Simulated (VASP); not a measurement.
# TlF: electron bands

Three layers of TlF, with a = 3.804 Å in the plane. These bands were computed with r²SCAN in VASP (a plane-wave cutoff of 400 eV and 6 × 6 × 1 k-points). Dots are the computed points. Zero is the top of the valence band.

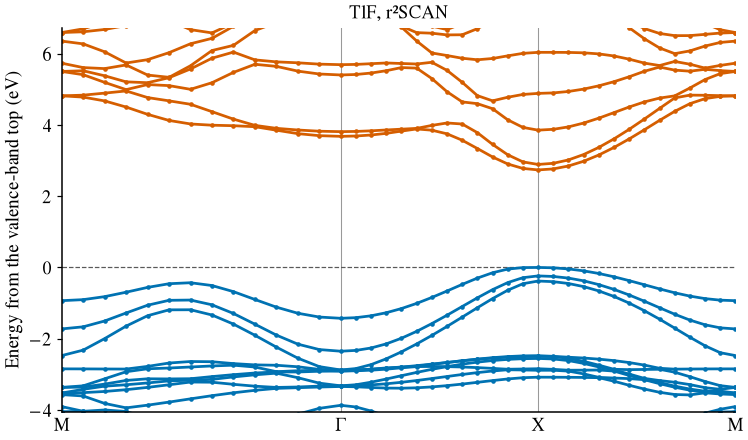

Both band edges lie at X on this path. The smallest gap on the path, 2.74 eV, is a vertical one to within 0.01 eV. Spin–orbit coupling is left out.

| point | highest filled (eV) | lowest empty (eV) | difference (eV) |
| --- | --- | --- | --- |
| M | −0.93 | 4.82 | 5.75 |
| Γ | −1.43 | 3.68 | 5.11 |
| X | 0.00 | 2.74 | 2.74 |

The run (VASP, SCF, bands and DOS, r2SCAN, TlF, 6 atoms, k-mesh 6×6×1, cutoff 400 eV) took 6.8 min on 2 MPI ranks of AMD EPYC 7R43 (Zen 3), shared host.
